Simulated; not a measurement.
**Geometry relaxation, with input and output: Al4Cu2Cl (part 1 of 2)**

System: Al4Cu2Cl (slab, 7 atoms in the cell).
Method: DFT PBE, scalar-relativistic, plane waves, PAW, PAW set soft_1, no spin polarisation.

The structure derives from a Materials Project entry. The input holds or restrains some coordinates. Forces given for the steps count only the free coordinates. Figures and captions count atoms from 1; the log counts them from 0 in places.

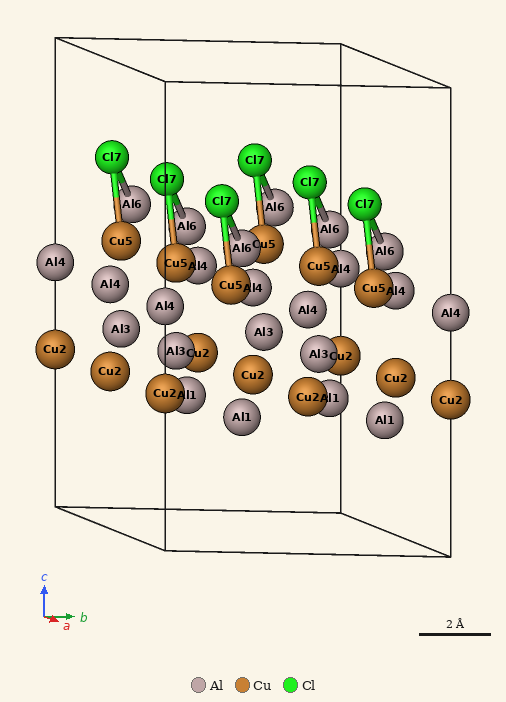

The structure as given in the input (ball-and-stick view of the 2 × 2 repeat of the cell, with the vacuum cut short, seen slightly off an axis; atoms are numbered from 1 in the order of the input). An atom can appear more than once, as a periodic image.

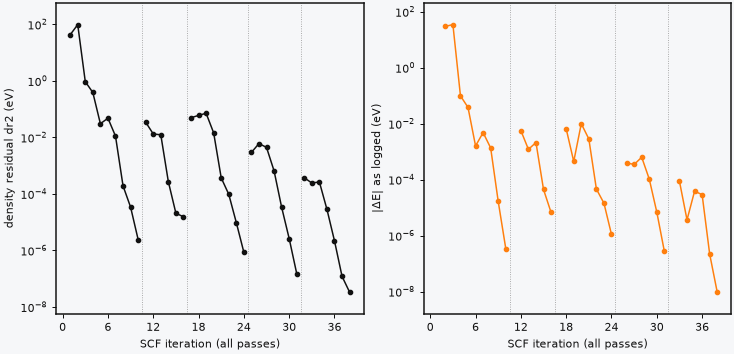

Convergence of the self-consistent field: density residual dr2 and size of the energy change against the SCF iteration. The dotted lines part the SCF passes of the relaxation: geometry steps, rejected trials and re-solves on a re-selected basis. The 5 passes take 6 to 10 iterations each, 38 in all.

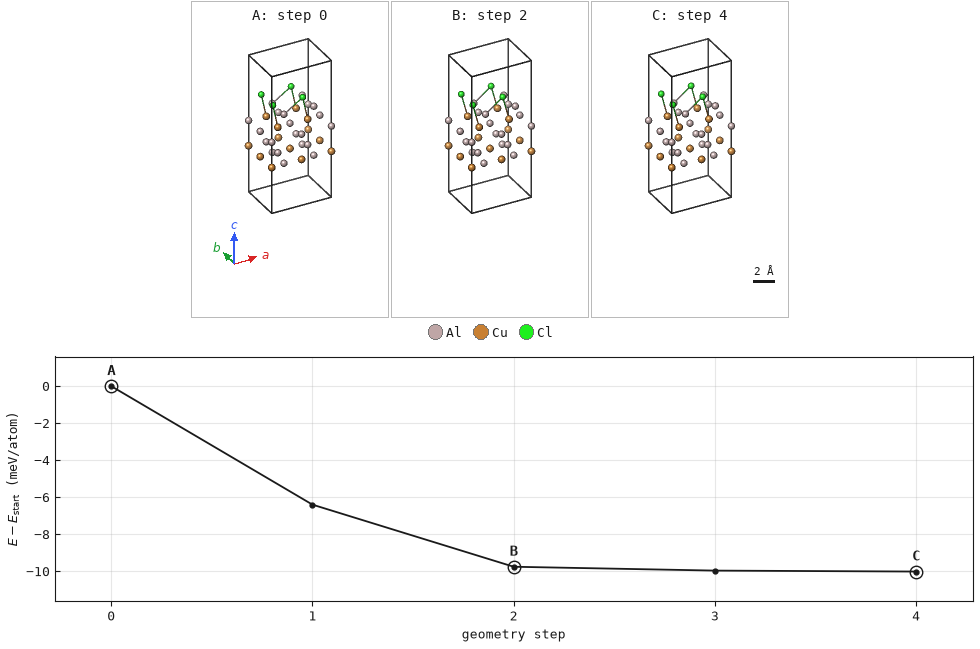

Frames of the restrained relaxation (ball-and-stick view of the 2 × 2 repeat of the cell, with the vacuum cut short, seen slightly off an axis) above the curves, on which the letters mark them (the first geometry is step 0 here and step 1 in the log).

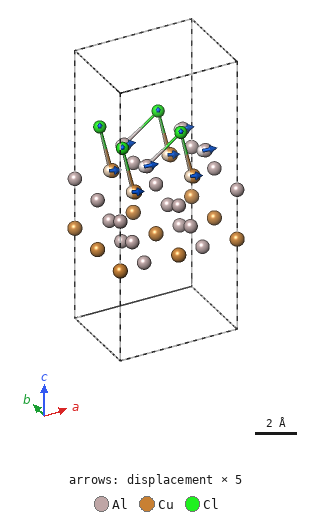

Start (faint) and end (solid) with the displacements as blue arrows, magnified 5 times (ball-and-stick view of the 2 × 2 repeat of the cell, with the vacuum cut short, seen slightly off an axis). The largest move is that of Al6, 0.15 Å. By element the largest moves are Al 0.15 Å, Cu 0.13 Å, Cl 0.05 Å. The lattice vectors keep their values. Distances before and after: Cu5–Cl7 2.401 → 2.492 Å, Al6–Cl7 2.439 → 2.354 Å. After 4 geometry steps the energy has fallen by 10.0 meV per atom. The largest force component goes from 0.52 to 0.023 eV/Å. (Atoms are counted from 1 in the order of the input.)

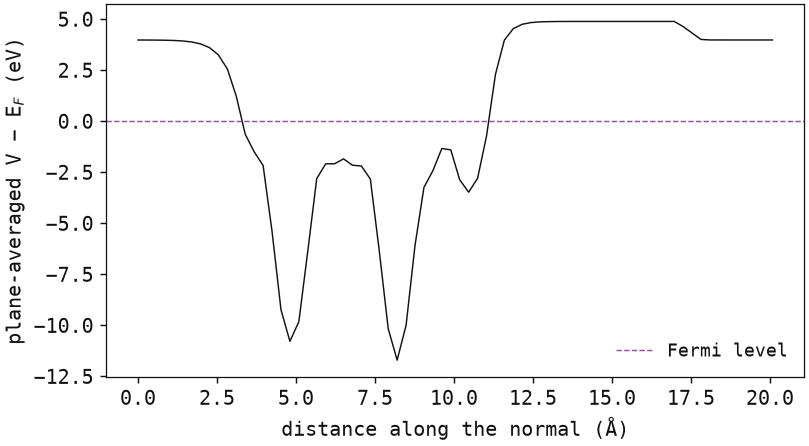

Plane average of the electrostatic potential energy of an electron across the cell, from the Fermi level. The vacuum level lies 4.89 eV above the Fermi level on the upper side and 3.98 eV on the lower.

The input and output of the run follow.

The input:
```yaml
crystal:
  lattice:
    - [4.0889418896, 0.0, 0.0]
    - [2.0442840441, 3.5412354515, 0.0]
    - [0.0, 0.0, 20.361007879]
  atoms:
    - { symbol: Al, position: [0.6667174558, 0.6667174558, 0.1964539292] }
    - { symbol: Cu, position: [6.09469e-05, 6.09469e-05, 0.2374472085] }
    - { symbol: Al, position: [0.3334044381, 0.3334044381, 0.2784404877] }
    - { symbol: Al, position: [5.4223e-05, 5.4223e-05, 0.3605162426] }
    - { symbol: Cu, position: [0.3333908411, 0.3333908411, 0.4027831417] }
    - { symbol: Al, position: [0.6667259102, 0.6667259102, 0.4351949536] }
    - { symbol: Cl, position: [1.1667259102, 1.3333925769, 0.515839607] }
basis:
  ecutwfc: 420
kpoints:
  mp_grid: { grid: [9, 9, 1] }
hamiltonian:
  xc: pbe
  pseudopotentials: { kind: paw, paw: { folder: soft_1 } }
scf:
  occupations: { method: gaussian, width: 0.1 }
output:
  forces: true
  eigenvalues: true
relax:
  adjacent_minimum: "off"
  f_tol: 0.025
  max_steps: 30
  constraints: [{ sites: [0, 1, 2, 3] }, { sites: [6], fix: xy }]
efield:
  axis: 3
  dipole_correction: true
  ramp_width: 0.04
```

Launched with:
```bash
dft run input.yaml --threads 1 --pin off --max-ram 3072MiB --backend cpu --events-out ev --progress --plain --runs-dir out
```

Log:
```
Engine: dft, aarch64-unknown-linux-gnu
Pseudopotentials: kind: paw
Pseudopotential: Al, paw, valence charge 3, recommended cutoff 420 eV (normal), [file]
Pseudopotential: Cu, paw, valence charge 19, recommended cutoff 420 eV (normal), [file]
Pseudopotential: Cl, paw, valence charge 7, recommended cutoff 420 eV (normal), [file]
Functional definition: PBE
  parameter kappa = 0.804
  parameter beta = 0.06672455060314922
  exchange = pbe_x(kappa = kappa, mu = beta*pi^2/3)
  correlation = pbe_c(beta = beta)
Crystal: 7 atoms, lattice volume = 294.825 Å³
Basis set: ecut = 420 eV, 5757 PW (Γ), exchange–correlation on 60×60×288 points (8 copies of the dense FFT grid, shifted against one another)
Bands: 36, of which v1, the nominal top of the filled ones, is band 29 counted from 1 (28 counted from 0)
Symmetry: 1 space group operations
Space group: P1 (ITA 1), of the structure as read, at distance tolerance 6.7e-5 Å
k-points: 41 of 81 (time reversal used)
Non-local potential: Al, projectors of the file, l = 0: 2, l = 1: 2, l = 2: 1
Non-local potential: Cu, projectors of the file, l = 0: 3, l = 1: 2, l = 2: 3, l = 3: 1
Non-local potential: Cl, projectors of the file, l = 0: 2, l = 1: 2, l = 2: 1
PAW form: soft (Blöchl's): semilocal exchange-correlation on the pseudo side does not see the compensation charge
PAW one-centre angular grid: Al, 110 points (default); XC on 64 Gauss nodes
PAW one-centre angular grid: Cu, 590 points (default); XC on 64 Gauss nodes
PAW one-centre angular grid: Cl, 110 points (default); XC on 64 Gauss nodes
Initial density: superposition of atomic densities (neutral atoms: chi_scale 0, normalization atom)
Initial wavefunctions: pseudopotential atomic-orbital guess
Functional: x = pbe(κ = 0.804, μ = 0.2195149727645171), c = pbe(β = 0.06672455060314922)
SCF iter   1: F=—  HF=-16485.439813 eV  |F-HF|=—  |Δ(HF+E_count)|=         —  Δρ=1.44e-1  dr2=4.30e1  ethr=3.10e-3  p=0.000 e·Å  D=2.28e-7 V/Å  ΔV_dip=-0.00 eV  dr2_dipole=5.99e-2  V_vac-E_F(+/−)=5.72/5.72 eV  ⟨swp⟩=11.7  Hψ=8823  notcnv=0
efield: sawtooth ramp at fractional position 0.8361 (placed from the atoms, in the widest stretch of the axis that holds none; the zero of the levels goes with the place), width 0.0400; the density the first Hamiltonian is built on has a dipole p = 0.000 e·Å; the dipole correction subtracts the counter field D = 2.28e-7 V/Å, which shifts the + side's vacuum level by -0.00 eV against the − side's; the planar-averaged density in the ramp window peaks in size at 6.8e-6 e/Å³
preconditioner: auto → LDOS  [metal: Δε(μ)=0.028 eV  Ē_g=6.869 eV  σ=0.100 eV  W_gap=0.16  n_scr=54 (ndim 8)  ℏωp=13.8 eV  f_vac=0.522  D(μ)=1.39/eV (n_scr^D=4)  β→1.0]
SCF iter   2: F=—  HF=-16515.437219 eV  |F-HF|=—  |Δ(HF+E_count)|=    3.00e1  Δρ=2.37e-1  dr2=9.86e1  ethr=3.10e-3  p=-0.022 e·Å  D=-1.34e-2 V/Å  ΔV_dip=0.27 eV  dr2_dipole=4.13e-1  V_vac-E_F(+/−)=3.20/2.93 eV  ⟨swp⟩=4.5  Hψ=4962  notcnv=0  defer=90  recentre
SCF iter   3: F=—  HF=-16480.739289 eV  |F-HF|=—  |Δ(HF+E_count)|=    3.47e1  Δρ=1.22e-2  dr2=9.44e-1  ethr=3.10e-3  p=-0.025 e·Å  D=-1.53e-2 V/Å  ΔV_dip=0.31 eV  dr2_dipole=1.43e-2  V_vac-E_F(+/−)=5.24/4.93 eV  ⟨swp⟩=4.0  Hψ=5212  notcnv=0  defer=83
SCF iter   4: F=—  HF=-16480.640392 eV  |F-HF|=—  |Δ(HF+E_count)|=   9.89e-2  Δρ=1.22e-2  dr2=3.90e-1  ethr=1.66e-3  p=-0.043 e·Å  D=-2.65e-2 V/Å  ΔV_dip=0.54 eV  dr2_dipole=1.68e-4  V_vac-E_F(+/−)=4.90/4.36 eV  ⟨swp⟩=2.1  Hψ=2015  notcnv=0  defer=88
SCF iter   5: F=—  HF=-16480.602244 eV  |F-HF|=—  |Δ(HF+E_count)|=   3.81e-2  Δρ=3.90e-3  dr2=3.06e-2  ethr=6.85e-4  p=-0.061 e·Å  D=-3.74e-2 V/Å  ΔV_dip=0.76 eV  dr2_dipole=2.68e-5  V_vac-E_F(+/−)=4.83/4.06 eV  ⟨swp⟩=2.9  Hψ=2720  notcnv=0  defer=86
SCF iter   6: F=—  HF=-16480.603844 eV  |F-HF|=—  |Δ(HF+E_count)|=   1.60e-3  Δρ=4.71e-3  dr2=4.81e-2  ethr=5.37e-5  p=-0.064 e·Å  D=-3.93e-2 V/Å  ΔV_dip=0.80 eV  dr2_dipole=1.48e-3  V_vac-E_F(+/−)=4.78/3.98 eV  ⟨swp⟩=2.0  Hψ=2632  notcnv=0  defer=86
SCF iter   7: F=—  HF=-16480.599043 eV  |F-HF|=—  |Δ(HF+E_count)|=   4.80e-3  Δρ=2.23e-3  dr2=1.12e-2  ethr=5.37e-5  p=-0.064 e·Å  D=-3.96e-2 V/Å  ΔV_dip=0.81 eV  dr2_dipole=2.61e-4  V_vac-E_F(+/−)=4.79/3.98 eV  ⟨swp⟩=2.0  Hψ=2002  notcnv=0  defer=86
SCF iter   8: F=—  HF=-16480.597680 eV  |F-HF|=—  |Δ(HF+E_count)|=   1.36e-3  Δρ=2.48e-4  dr2=1.93e-4  ethr=1.97e-5  p=-0.064 e·Å  D=-3.93e-2 V/Å  ΔV_dip=0.80 eV  dr2_dipole=9.90e-6  V_vac-E_F(+/−)=4.80/4.00 eV  ⟨swp⟩=2.2  Hψ=1985  notcnv=0  defer=86
SCF iter   9: F=—  HF=-16480.597697 eV  |F-HF|=—  |Δ(HF+E_count)|=   1.67e-5  Δρ=1.29e-4  dr2=3.42e-5  ethr=3.38e-7  p=-0.064 e·Å  D=-3.95e-2 V/Å  ΔV_dip=0.80 eV  dr2_dipole=6.76e-7  V_vac-E_F(+/−)=4.80/3.99 eV  ⟨swp⟩=2.0  Hψ=2201  notcnv=0  defer=86
SCF iter  10: F=-16480.597695 eV  HF=-16480.597696 eV  |F-HF|=1.68e-6  |Δ(HF+E_count)|=   3.45e-7  Δρ=2.79e-5  dr2=2.43e-6  ethr=2.74e-8  p=-0.064 e·Å  D=-3.96e-2 V/Å  ΔV_dip=0.81 eV  dr2_dipole=1.05e-7  V_vac-E_F(+/−)=4.80/3.99 eV  ⟨swp⟩=16.1  Hψ=7881  notcnv=0
SCF 1 converged in 10 iterations: F = -16480.597695 eV  dr2 = 2.43e-6
  greatest PAW one-centre occupation: 0.999 electrons in one spin orbital (limit 2), on the Cu atom at site 4 (counted from 0), in its partial waves of l = 0
relax step   1: F+E_penalty+E_count = -16480.59769468 eV  Δ(F+E_penalty+E_count) = +0.000e0 eV  max|allowed force component| = 5.168e-1 eV/Å  Δτ_max = 0.0000 Å  (10 SCF iters, dr2 threshold 1.56e-5 eV, accepted)
Initial density: handed on by an earlier stage of this run
Initial wavefunctions: those handed on with the density
iter 1 solved again at ethr=5.52e-5 eV; its pass at ethr=3.10e-3 eV (dr2=3.15e-2 eV) is discarded
SCF iter   1: F=—  HF=-16480.651526 eV  |F-HF|=—  |Δ(HF+E_count)|=         —  Δρ=3.44e-3  dr2=3.46e-2  ethr=5.52e-5  p=-0.064 e·Å  D=-3.96e-2 V/Å  ΔV_dip=0.81 eV  dr2_dipole=8.32e-3  V_vac-E_F(+/−)=4.80/4.00 eV  ⟨swp⟩=2.0  Hψ=5091  notcnv=0  defer=84
efield: sawtooth ramp at fractional position 0.8361 (handed on by an earlier solve), width 0.0400; the density the first Hamiltonian is built on has a dipole p = -0.064 e·Å; the dipole correction subtracts the counter field D = -3.96e-2 V/Å, which shifts the + side's vacuum level by +0.81 eV against the − side's; the planar-averaged density in the ramp window peaks in size at 6.3e-6 e/Å³
preconditioner: auto → LDOS  [metal: Δε(μ)=0.062 eV  Ē_g=7.473 eV  σ=0.100 eV  W_gap=0.33  n_scr=54 (ndim 8)  ℏωp=13.8 eV  f_vac=0.531  D(μ)=1.53/eV (n_scr^D=6)  β→1.0]
SCF iter   2: F=—  HF=-16480.645866 eV  |F-HF|=—  |Δ(HF+E_count)|=   5.66e-3  Δρ=2.20e-3  dr2=1.33e-2  ethr=5.52e-5  p=-0.079 e·Å  D=-4.85e-2 V/Å  ΔV_dip=0.99 eV  dr2_dipole=1.06e-3  V_vac-E_F(+/−)=4.96/3.97 eV  ⟨swp⟩=2.0  Hψ=2612  notcnv=0  defer=84
SCF iter   3: F=—  HF=-16480.644653 eV  |F-HF|=—  |Δ(HF+E_count)|=   1.21e-3  Δρ=2.62e-3  dr2=1.24e-2  ethr=2.33e-5  p=-0.074 e·Å  D=-4.52e-2 V/Å  ΔV_dip=0.92 eV  dr2_dipole=6.78e-6  V_vac-E_F(+/−)=4.89/3.97 eV  ⟨swp⟩=2.0  Hψ=2546  notcnv=0  defer=84
SCF iter   4: F=—  HF=-16480.642531 eV  |F-HF|=—  |Δ(HF+E_count)|=   2.12e-3  Δρ=1.79e-4  dr2=2.71e-4  ethr=2.17e-5  p=-0.074 e·Å  D=-4.54e-2 V/Å  ΔV_dip=0.92 eV  dr2_dipole=9.17e-5  V_vac-E_F(+/−)=4.90/3.98 eV  ⟨swp⟩=2.0  Hψ=1952  notcnv=0  defer=84
SCF iter   5: F=—  HF=-16480.642487 eV  |F-HF|=—  |Δ(HF+E_count)|=   4.45e-5  Δρ=5.40e-5  dr2=2.07e-5  ethr=4.76e-7  p=-0.075 e·Å  D=-4.59e-2 V/Å  ΔV_dip=0.93 eV  dr2_dipole=7.01e-6  V_vac-E_F(+/−)=4.91/3.97 eV  ⟨swp⟩=2.0  Hψ=2311  notcnv=0  defer=84
SCF iter   6: F=-16480.642477 eV  HF=-16480.642494 eV  |F-HF|=1.67e-5  |Δ(HF+E_count)|=   6.71e-6  Δρ=8.83e-5  dr2=1.56e-5  ethr=2.93e-8  p=-0.075 e·Å  D=-4.60e-2 V/Å  ΔV_dip=0.94 eV  dr2_dipole=8.67e-7  V_vac-E_F(+/−)=4.91/3.97 eV  ⟨swp⟩=14.4  Hψ=8029  notcnv=0
SCF 2 converged in 6 iterations: F = -16480.642477 eV  dr2 = 1.56e-5
relax step   2: F+E_penalty+E_count = -16480.64247688 eV  Δ(F+E_penalty+E_count) = -4.478e-2 eV  max|allowed force component| = 3.080e-1 eV/Å  Δτ_max = 0.0653 Å  (6 SCF iters, dr2 threshold 1.67e-5 eV, accepted)
```

Run time: the PBE relaxation behind this (7 atoms in its input) needed 3.6 min (wall time) on one thread of Arm Neoverse V2, with a peak memory of 0.65 GiB. The host was shared with other jobs. The program was a development build.
